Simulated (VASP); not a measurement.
# MgCr2O4: magnetic orders, part 2 of 3

Wanted: the lowest of several collinear orders of MgCr2O4. The start is a cell from a database of measured crystal structures.

VASP 6.6.1, plane waves and PAW; the level of theory is named at each step.

Still holding for the runs below: The magnetic state follows from one typed start and may not be the lowest.

So far: The starting structure; Magnetic order, start order ferro.

## (2) Magnetic order, start order ferro (continued)

Level of this step: PBE, DFT+U (Cr d 3.5 eV), spin-polarised, from parallel moments; plane waves and PAW (Mg, Cr_pv, O) (VASP).

Force by atom:

```csv
atom,x (eV/Å),y (eV/Å),z (eV/Å),size
Mg1,0.000,0.000,0.000,0.000
Mg2,0.000,0.000,0.000,0.000
Cr3,0.000,0.000,0.000,0.000
Cr4,0.000,0.000,0.000,0.000
Cr5,0.000,0.000,0.000,0.000
Cr6,0.000,0.000,0.000,0.000
O7,0.000,0.377,-0.293,0.478
O8,-0.377,0.000,-0.293,0.478
O9,0.000,-0.377,-0.293,0.478
O10,0.377,0.000,-0.293,0.478
O11,0.000,-0.377,0.293,0.478
O12,-0.377,0.000,0.293,0.478
O13,0.000,0.377,0.293,0.478
O14,0.377,0.000,0.293,0.478
```

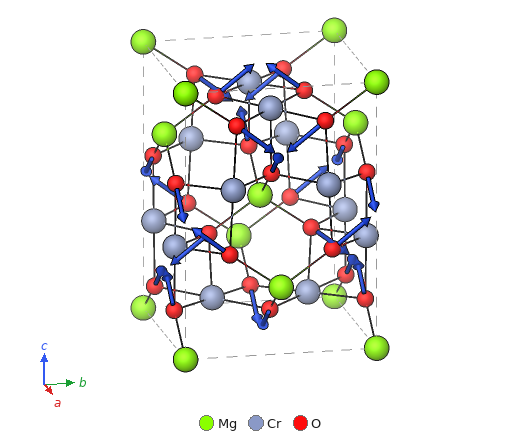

Force as arrows, the longest 0.478 eV/Å. Some periodic images of atoms are drawn too.

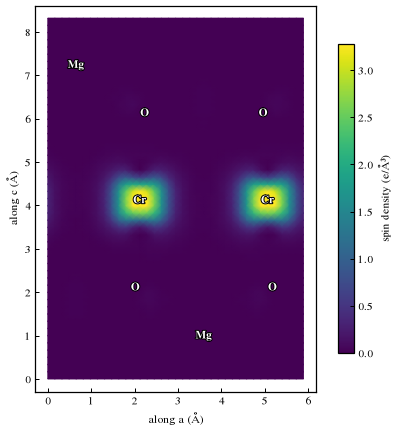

Spin density in the ac plane of the conventional cell at fractional y = 0.000, with atoms of Mg and Cr and O within 0.2 Å of it. The map starts off the cell's origin, so that atoms lie inside it.

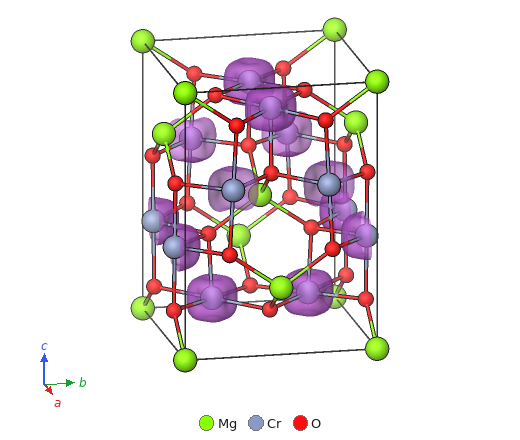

Surface of spin density = 0.44 e/Å³, which holds about 70 % of the integral of its size.

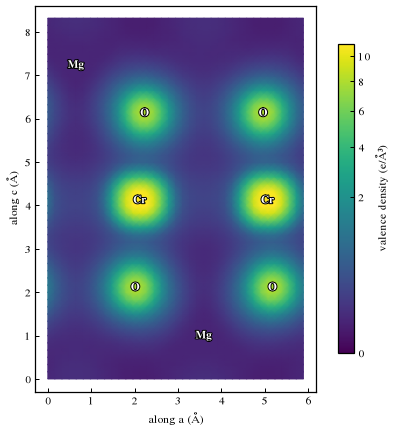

Valence density in the ac plane of the conventional cell at fractional y = 0.000, with atoms of Mg and Cr and O within 0.2 Å of it. It is the smooth field of the valence electrons, not physical close to the nuclei. The map starts off the cell's origin, so that atoms lie inside it. The colour scale is stretched toward low values.

The largest moment at the end is 2.95 μB, and the moments of the cell sum to 12.00 μB.

## (3) Magnetic order, start order antiferro

This step: PBE, DFT+U (Cr d 3.5 eV), spin-polarised, from moments of both signs; plane waves and PAW (Mg, Cr_pv, O) (VASP 6.6.1).

Contents of INCAR:

```
SYSTEM = MgCr2O4
PREC = Normal
ENCUT = 480
EDIFF = 1E-06
NELM = 150
ISMEAR = -1
SIGMA = 0.1
LREAL = .FALSE.
ALGO = Normal
GGA = PE
NBANDS = 67
ISPIN = 2
MAGMOM = 0 0 3 3 -3 -3 0 0 0 0 0 0 0 0
LDAU = .TRUE.
LDAUTYPE = 2
LDAUL = -1 2 -1
LDAUU = 0 3.5 0
LDAUJ = 0 0 0
LDAUPRINT = 1
LASPH = .TRUE.
LMAXMIX = 4
LORBIT = 11
LWAVE = .FALSE.
LCHARG = .TRUE.
KPAR = 4
AMIX = 0.2
BMIX = 1E-04
AMIX_MAG = 0.8
BMIX_MAG = 1E-04
```

Contents of POSCAR:

```
MgCr2O4
1.0
   -2.9459950000      2.9459950000      4.1583850000
    2.9459950000     -2.9459950000      4.1583850000
    2.9459950000      2.9459950000     -4.1583850000
Mg Cr O
2 4 8
Direct
    0.7500000000      0.2500000000      0.5000000000
    0.0000000000      0.0000000000      0.0000000000
    0.3750000000      0.6250000000      0.7500000000
    0.3750000000      0.1250000000      0.7500000000
    0.8750000000      0.6250000000      0.2500000000
    0.3750000000      0.6250000000      0.2500000000
    0.1348000000      0.8665000000      0.2683000000
    0.6165000000      0.8482000000      0.2317000000
    0.5982000000      0.8665000000      0.7317000000
    0.6165000000      0.3848000000      0.7683000000
    0.6152000000      0.3835000000      0.2317000000
    0.1335000000      0.8652000000      0.7317000000
    0.1518000000      0.3835000000      0.7683000000
    0.1335000000      0.4018000000      0.2683000000
```

Contents of KPOINTS:

```
Automatic mesh
0
Gamma
8 8 8
0 0 0
```

The projector-augmented-wave data sets are Mg, Cr_pv and O (PBE family, release 64).

Run with:

```sh
$ mpirun -np 4 vasp_std
```

What it wrote:

```text
[... set-up lines as in an earlier step ...]
 entering main loop
       N       E                     dE             d eps       ncg     rms          rms(c)
DAV:   1     0.128249739702E+04    0.12825E+04   -0.51128E+04 26716   0.153E+03
DAV:   2     0.291414686063E+02   -0.12534E+04   -0.11621E+04 27036   0.473E+02
DAV:   3    -0.116300251809E+03   -0.14544E+03   -0.14234E+03 27760   0.171E+02
DAV:   4    -0.120726896725E+03   -0.44266E+01   -0.43857E+01 30692   0.301E+01
DAV:   5    -0.120826397850E+03   -0.99501E-01   -0.99384E-01 33412   0.444E+00    0.441E+01
DAV:   6    -0.104269079525E+03    0.16557E+02   -0.52865E+01 33412   0.414E+01    0.247E+01
DAV:   7    -0.104069232891E+03    0.19985E+00   -0.14863E+01 31172   0.190E+01    0.193E+01
DAV:   8    -0.104152688851E+03   -0.83456E-01   -0.21527E+00 28153   0.129E+01    0.145E+01
DAV:   9    -0.104263194690E+03   -0.11051E+00   -0.94608E-01 32200   0.102E+01    0.807E+00
DAV:  10    -0.104247893709E+03    0.15301E-01   -0.33513E-01 29408   0.481E+00    0.168E+00
DAV:  11    -0.104234160269E+03    0.13733E-01   -0.85810E-02 29636   0.157E+00    0.705E-01
DAV:  12    -0.104232954150E+03    0.12061E-02   -0.16649E-02 29447   0.607E-01    0.404E-01
DAV:  13    -0.104232588290E+03    0.36586E-03   -0.25352E-03 33597   0.339E-01    0.196E-01
DAV:  14    -0.104232696308E+03   -0.10802E-03   -0.62429E-04 29380   0.108E-01    0.920E-02
DAV:  15    -0.104232751763E+03   -0.55455E-04   -0.14195E-04 30423   0.845E-02    0.372E-02
DAV:  16    -0.104232758440E+03   -0.66762E-05   -0.47376E-05 29278   0.644E-02    0.161E-02
DAV:  17    -0.104232758108E+03    0.33167E-06   -0.76917E-06 25483   0.169E-02
   1 F= -.10423276E+03 E0= -.10423276E+03  d E =-.112617E-06  mag=     0.0000
```

It took 6.2 min on 4 MPI ranks of AMD EPYC 7R43, shared host; peak memory 3.9 GiB; 25 min of CPU time.

Parts of OUTCAR (step 3):

```text
 Found     95 irreducible k-points:

   k-points           NKPTS =     95   k-points in BZ     NKDIM =     95   number of bands    NBANDS=     67

   NELECT =     100.0000    total number of electrons

atom =   3  type =  2  l = 2

 onsite density matrix

spin component  1

  0.3027  0.0048 -0.0047  0.0112 -0.0007
  0.0048  0.9514  0.0099 -0.0017  0.0017
 -0.0047  0.0099  0.2968  0.0034 -0.0154
  0.0112 -0.0017  0.0034  0.9490 -0.0000
 -0.0007  0.0017 -0.0154 -0.0000  0.9486

spin component  2

  0.2186  0.0018  0.0025 -0.0055  0.0000
  0.0018  0.0488 -0.0039 -0.0004  0.0002
  0.0025 -0.0039  0.2209  0.0011  0.0035
 -0.0055 -0.0004  0.0011  0.0491  0.0005
  0.0000  0.0002  0.0035  0.0005  0.0485

 occupancies and eigenvectors

  o =  0.0479  v =  0.0000  0.0000  0.0000  0.0000  0.0000  0.0104  0.4738  0.0224  0.4892 -0.7319      0.0000  0.0000  0.0000  0.0000  0.0000  0.0000  0.0000  0.0000  0.0000  0.0000
  o =  0.0489  v =  0.0000  0.0000  0.0000  0.0000  0.0000 -0.0114  0.8569  0.0096 -0.0656  0.5111      0.0000  0.0000  0.0000  0.0000  0.0000  0.0000  0.0000  0.0000  0.0000  0.0000
  o =  0.0492  v =  0.0000  0.0000  0.0000  0.0000  0.0000  0.0305 -0.2014 -0.0196  0.8691  0.4503      0.0000  0.0000  0.0000  0.0000  0.0000  0.0000  0.0000  0.0000  0.0000  0.0000
  o =  0.2173  v =  0.0000  0.0000  0.0000  0.0000  0.0000 -0.8448 -0.0215  0.5337  0.0309  0.0111      0.0000  0.0000  0.0000  0.0000  0.0000  0.0000  0.0000  0.0000  0.0000  0.0000
  o =  0.2226  v =  0.0000  0.0000  0.0000  0.0000  0.0000  0.5341 -0.0134  0.8451 -0.0117  0.0170      0.0000  0.0000  0.0000  0.0000  0.0000  0.0000  0.0000  0.0000  0.0000  0.0000
  o =  0.2936  v =  0.4821 -0.0167  0.8756 -0.0128  0.0211  0.0000  0.0000  0.0000  0.0000  0.0000      0.0000  0.0000  0.0000  0.0000  0.0000  0.0000  0.0000  0.0000  0.0000  0.0000
  o =  0.3052  v =  0.8759  0.0008 -0.4822 -0.0128 -0.0106  0.0000  0.0000  0.0000  0.0000  0.0000      0.0000  0.0000  0.0000  0.0000  0.0000  0.0000  0.0000  0.0000  0.0000  0.0000
  o =  0.9479  v = -0.0141 -0.5056 -0.0259 -0.5635  0.6526  0.0000  0.0000  0.0000  0.0000  0.0000      0.0000  0.0000  0.0000  0.0000  0.0000  0.0000  0.0000  0.0000  0.0000  0.0000
  o =  0.9490  v =  0.0125  0.0674 -0.0114  0.7287  0.6813  0.0000  0.0000  0.0000  0.0000  0.0000      0.0000  0.0000  0.0000  0.0000  0.0000  0.0000  0.0000  0.0000  0.0000  0.0000
  o =  0.9529  v = -0.0008  0.8600  0.0032 -0.3887  0.3307  0.0000  0.0000  0.0000  0.0000  0.0000      0.0000  0.0000  0.0000  0.0000  0.0000  0.0000  0.0000  0.0000  0.0000  0.0000

atom =   4  type =  2  l = 2

 onsite density matrix

spin component  1

  0.3027 -0.0112 -0.0047 -0.0048  0.0007
 -0.0112  0.9490 -0.0034 -0.0017 -0.0000
 -0.0047 -0.0034  0.2968 -0.0099  0.0154
 -0.0048 -0.0017 -0.0099  0.9514  0.0017
  0.0007 -0.0000  0.0154  0.0017  0.9486

spin component  2

  0.2186  0.0055  0.0025 -0.0018 -0.0000
  0.0055  0.0491 -0.0011 -0.0004  0.0005
  0.0025 -0.0011  0.2209  0.0039 -0.0035
 -0.0018 -0.0004  0.0039  0.0488  0.0002
 -0.0000  0.0005 -0.0035  0.0002  0.0485

 occupancies and eigenvectors

  o =  0.0479  v =  0.0000  0.0000  0.0000  0.0000  0.0000  0.0104 -0.4892  0.0224 -0.4738  0.7319      0.0000  0.0000  0.0000  0.0000  0.0000  0.0000  0.0000  0.0000  0.0000  0.0000
  o =  0.0489  v =  0.0000  0.0000  0.0000  0.0000  0.0000  0.0114 -0.0656 -0.0096  0.8569  0.5111      0.0000  0.0000  0.0000  0.0000  0.0000  0.0000  0.0000  0.0000  0.0000  0.0000
  o =  0.0492  v =  0.0000  0.0000  0.0000  0.0000  0.0000 -0.0305  0.8691  0.0196 -0.2014  0.4503      0.0000  0.0000  0.0000  0.0000  0.0000  0.0000  0.0000  0.0000  0.0000  0.0000
  o =  0.2173  v =  0.0000  0.0000  0.0000  0.0000  0.0000 -0.8448 -0.0309  0.5337  0.0215 -0.0111      0.0000  0.0000  0.0000  0.0000  0.0000  0.0000  0.0000  0.0000  0.0000  0.0000
  o =  0.2226  v =  0.0000  0.0000  0.0000  0.0000  0.0000  0.5341  0.0117  0.8451  0.0134 -0.0170      0.0000  0.0000  0.0000  0.0000  0.0000  0.0000  0.0000  0.0000  0.0000  0.0000
  o =  0.2936  v = -0.4821 -0.0128 -0.8756 -0.0167  0.0211  0.0000  0.0000  0.0000  0.0000  0.0000      0.0000  0.0000  0.0000  0.0000  0.0000  0.0000  0.0000  0.0000  0.0000  0.0000
  o =  0.3052  v =  0.8759  0.0128 -0.4822 -0.0008  0.0106  0.0000  0.0000  0.0000  0.0000  0.0000      0.0000  0.0000  0.0000  0.0000  0.0000  0.0000  0.0000  0.0000  0.0000  0.0000
  o =  0.9479  v =  0.0141 -0.5635  0.0259 -0.5056  0.6526  0.0000  0.0000  0.0000  0.0000  0.0000      0.0000  0.0000  0.0000  0.0000  0.0000  0.0000  0.0000  0.0000  0.0000  0.0000
  o =  0.9490  v = -0.0125  0.7287  0.0114  0.0674  0.6813  0.0000  0.0000  0.0000  0.0000  0.0000      0.0000  0.0000  0.0000  0.0000  0.0000  0.0000  0.0000  0.0000  0.0000  0.0000
  o =  0.9529  v =  0.0008 -0.3887 -0.0032  0.8600  0.3307  0.0000  0.0000  0.0000  0.0000  0.0000      0.0000  0.0000  0.0000  0.0000  0.0000  0.0000  0.0000  0.0000  0.0000  0.0000

atom =   5  type =  2  l = 2

 onsite density matrix

spin component  1

  0.2186 -0.0018  0.0025  0.0055  0.0000
 -0.0018  0.0488  0.0039 -0.0004 -0.0002
  0.0025  0.0039  0.2209 -0.0011  0.0035
  0.0055 -0.0004 -0.0011  0.0491 -0.0005
  0.0000 -0.0002  0.0035 -0.0005  0.0485

spin component  2

  0.3027 -0.0048 -0.0047 -0.0112 -0.0007
 -0.0048  0.9514 -0.0099 -0.0017 -0.0017
 -0.0047 -0.0099  0.2968 -0.0034 -0.0154
[...]
o =  0.2936  v =  0.0000  0.0000  0.0000  0.0000  0.0000 -0.4821  0.0128 -0.8756  0.0167  0.0211      0.0000  0.0000  0.0000  0.0000  0.0000  0.0000  0.0000  0.0000  0.0000  0.0000
  o =  0.3052  v =  0.0000  0.0000  0.0000  0.0000  0.0000  0.8759 -0.0128 -0.4822  0.0008  0.0106      0.0000  0.0000  0.0000  0.0000  0.0000  0.0000  0.0000  0.0000  0.0000  0.0000
  o =  0.9479  v =  0.0000  0.0000  0.0000  0.0000  0.0000  0.0141  0.5635  0.0259  0.5056  0.6526      0.0000  0.0000  0.0000  0.0000  0.0000  0.0000  0.0000  0.0000  0.0000  0.0000
  o =  0.9490  v =  0.0000  0.0000  0.0000  0.0000  0.0000 -0.0125 -0.7287  0.0114 -0.0674  0.6813      0.0000  0.0000  0.0000  0.0000  0.0000  0.0000  0.0000  0.0000  0.0000  0.0000
  o =  0.9529  v =  0.0000  0.0000  0.0000  0.0000  0.0000  0.0008  0.3887 -0.0032 -0.8600  0.3307      0.0000  0.0000  0.0000  0.0000  0.0000  0.0000  0.0000  0.0000  0.0000  0.0000

 E-fermi :   6.2243

 spin component 1
 k-point     1 :       0.0000    0.0000    0.0000
  band No.  band energies     occupation
    ...
     46       3.5419      1.00000
     47       3.6743      1.00000
     48       3.7365      1.00000
     49       3.9316      1.00000
     50       4.0050      1.00000
     51       8.4901      0.00000
     52       8.5839      0.00000
     53       8.6730      0.00000
     54       8.7580      0.00000
     55       8.8385      0.00000
    ...

 k-point     2 :       0.1250   -0.0000    0.0000
  band No.  band energies     occupation
    ...
     46       3.5442      1.00000
     47       3.7509      1.00000
     48       3.8227      1.00000
     49       3.9381      1.00000
     50       4.0800      1.00000
     51       8.5110      0.00000
     52       8.5674      0.00000
     53       8.6442      0.00000
     54       8.8015      0.00000
     55       8.8038      0.00000
    ...

 k-point     3 :       0.2500   -0.0000    0.0000
  band No.  band energies     occupation
    ...
     46       3.5420      1.00000
     47       3.8850      1.00000
     48       3.9535      1.00000
     49       3.9642      1.00000
     50       4.1673      1.00000
     51       8.4527      0.00000
     52       8.5485      0.00000
     53       8.6272      0.00000
     54       8.7278      0.00000
     55       8.9646      0.00000
    ...

 k-point     4 :       0.3750   -0.0000    0.0000
  band No.  band energies     occupation
    ...
     46       3.5759      1.00000
     47       3.9489      1.00000
     48       4.0023      1.00000
     49       4.0557      1.00000
     50       4.2280      1.00000
     51       8.3328      0.00000
     52       8.5340      0.00000
     53       8.6187      0.00000
     54       8.7112      0.00000
     55       9.2008      0.00000
    ...

  Total        7.3188379      7.3188379      7.2633490     -0.1346072      0.0000000      0.0000000
  in kB       81.2276737     81.2276737     80.6118331     -1.4939299      0.0000000      0.0000000
  external PRESSURE =      81.0223935 kB  Pullay stress =       0.0000000 kB

 POSITION                                       TOTAL-FORCE (eV/Angst)
 -----------------------------------------------------------------------------------
      0.00000      2.94599      2.07919         0.000000     -0.000000      0.000000
      0.00000      0.00000      0.00000         0.000000     -0.000000      0.000000
      2.94599      1.47300      1.03960         0.000000     -0.000000      0.000000
      1.47300      2.94599     -1.03960         0.000000     -0.000000      0.000000
      0.00000      1.47300      5.19798         0.000000     -0.000000      0.000000
      1.47300      0.00000      3.11879         0.000000     -0.000000      0.000000
      2.94599     -1.36517      3.04810        -0.046334      0.273293     -0.251946
      1.36517     -0.00000      5.12729        -0.273293      0.046334     -0.251946
      2.94600      1.36517      3.04810         0.046334     -0.273293     -0.251946
      1.58082      2.94599      0.96890         0.273293     -0.046334     -0.251946
     -0.00000      1.36517      3.18948         0.046334     -0.273293      0.251946
      4.31117      0.00000      1.11029        -0.273293      0.046334      0.251946
      2.94599      1.58082     -0.96890        -0.046334      0.273293      0.251946
      1.58082     -0.00000      1.11029         0.273293     -0.046334      0.251946
 -----------------------------------------------------------------------------------
    total drift:                                0.000000      0.000000     -0.000000

  FREE ENERGIE OF THE ION-ELECTRON SYSTEM (eV)
  ---------------------------------------------------
  free  energy   TOTEN  =      -104.2327581079 eV

  energy  without entropy=     -104.2327579953  energy(sigma->0) =     -104.23275805

 total charge
# of ion       s       p       d       tot
------------------------------------------
    1        0.168   0.197   0.086   0.451
    2        0.168   0.197   0.086   0.451
    3        0.302   6.350   4.004  10.655
    4        0.302   6.350   4.004  10.655
    5        0.302   6.350   4.004  10.655
    6        0.302   6.350   4.004  10.655
    7        1.558   3.537   0.000   5.095
    8        1.558   3.537   0.000   5.095
    9        1.558   3.537   0.000   5.095
   10        1.558   3.537   0.000   5.095
   11        1.558   3.537   0.000   5.095
   12        1.558   3.537   0.000   5.095
   13        1.558   3.537   0.000   5.095
   14        1.558   3.537   0.000   5.095
--------------------------------------------------
tot         14.004  54.093  16.188  84.284

 magnetization (x)
# of ion       s       p       d       tot
------------------------------------------
    1        0.000   0.000   0.000   0.000
    2        0.000   0.000   0.000   0.000
    3        0.020   0.027   2.857   2.904
    4        0.020   0.027   2.857   2.904
    5       -0.020  -0.027  -2.857  -2.904
    6       -0.020  -0.027  -2.857  -2.904
    7        0.001   0.005   0.000   0.005
    8        0.001   0.005   0.000   0.005
    9       -0.001  -0.005   0.000  -0.005
   10       -0.001  -0.005   0.000  -0.005
   11        0.001   0.005   0.000   0.005
   12       -0.001  -0.005   0.000  -0.005
   13       -0.001  -0.005   0.000  -0.005
   14        0.001   0.005   0.000   0.005
--------------------------------------------------
tot          0.000   0.000   0.000   0.000

[... 7 parts as in an earlier step ...]

[... 9 further parts left out ...]
```

Numbers from this step:

| Item | Value |
| --- | --- |
| electronic cycles | 17 |
| free energy (TOTEN) | -104.2328 eV |
| Fermi energy | 6.224 eV |
| gap on the k-mesh | 3.005 eV |
| least direct gap on the k-mesh | 3.005 eV |

Spin moment in the PAW sphere by atom:

```csv
atom,spin moment in the PAW sphere (μB)
Mg1,0.00
Mg2,0.00
Cr3,2.90
Cr4,2.90
Cr5,-2.90
Cr6,-2.90
O7,0.01
O8,0.01
O9,-0.01
O10,-0.01
O11,0.01
O12,-0.01
O13,-0.01
O14,0.01
```

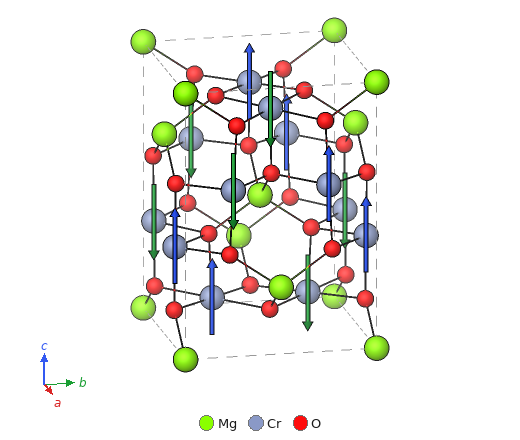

Spin moment in the PAW sphere as arrows, the longest 2.90 μB. Up and down stand for the sign. Arrows give size and sign along the axis of quantisation, drawn up and down the page. The two directions have two colours. Some periodic images of atoms are drawn too.

Force by atom:

```csv
atom,x (eV/Å),y (eV/Å),z (eV/Å),size
Mg1,0.000,0.000,0.000,0.000
Mg2,0.000,0.000,0.000,0.000
Cr3,0.000,0.000,0.000,0.000
Cr4,0.000,0.000,0.000,0.000
Cr5,0.000,0.000,0.000,0.000
Cr6,0.000,0.000,0.000,0.000
O7,-0.046,0.273,-0.252,0.375
O8,-0.273,0.046,-0.252,0.375
O9,0.046,-0.273,-0.252,0.375
O10,0.273,-0.046,-0.252,0.375
O11,0.046,-0.273,0.252,0.375
O12,-0.273,0.046,0.252,0.375
O13,-0.046,0.273,0.252,0.375
O14,0.273,-0.046,0.252,0.375
```

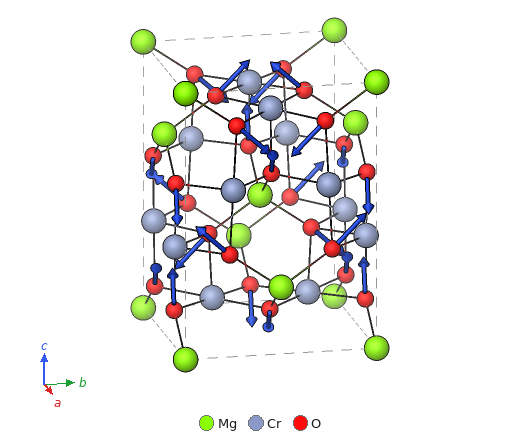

Force as arrows, the longest 0.375 eV/Å. Some periodic images of atoms are drawn too.

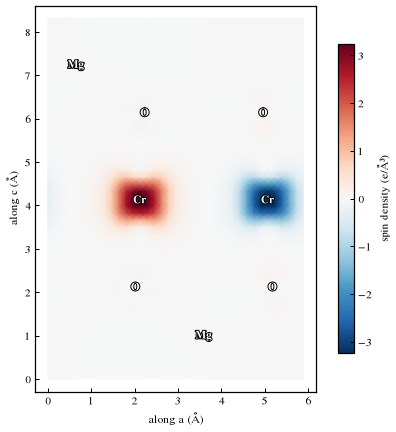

Spin density in the ac plane of the conventional cell at fractional y = 0.000, with atoms of Mg and Cr and O within 0.2 Å of it. The map starts off the cell's origin, so that atoms lie inside it.

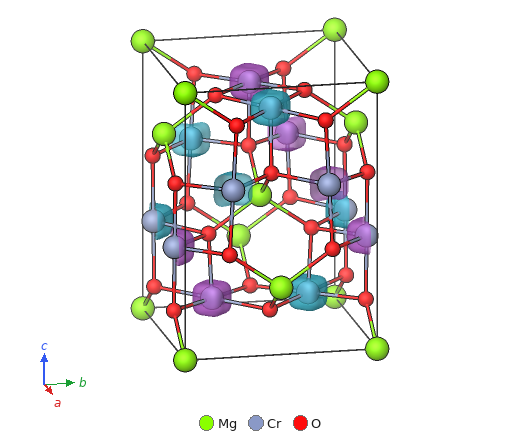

Surfaces of spin density = ±1.1 e/Å³, which hold about 50 % of the integral of its size. The two colours are the two signs.

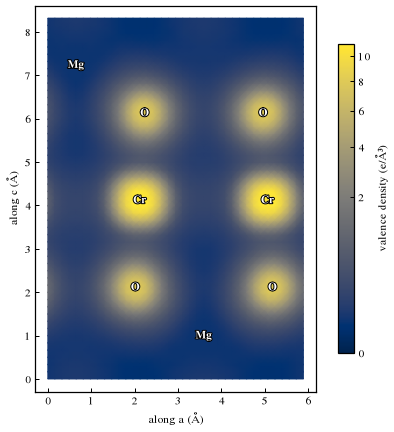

Valence density in the ac plane of the conventional cell at fractional y = 0.000, with atoms of Mg and Cr and O within 0.2 Å of it. It is the smooth field of the valence electrons, not physical close to the nuclei. The map starts off the cell's origin, so that atoms lie inside it. The colour scale is stretched toward low values.

The largest moment at the end is 2.90 μB, and the moments of the cell sum to 0.00 μB.

(Part 2 of 3 ends here.)

[Lines on the potential files, build, host, timing and source positions are cut from VASP's logs without a mark.]

[Logs are printed without paths, hosts, clocks, repeated set-up lines and the standing remarks that a program may print on its own settings, such as how far it seeks lower states.]

[Hosts, paths, dates, database ids (printed as entryN), source tags and the programs' standing remarks are cut or masked in the printed files.]

[Runs that stopped without an error message from VASP are left out.]

[In band tables of VASP the shares of atoms and orbitals are scaled to a sum of 1 inside the atoms' spheres.]
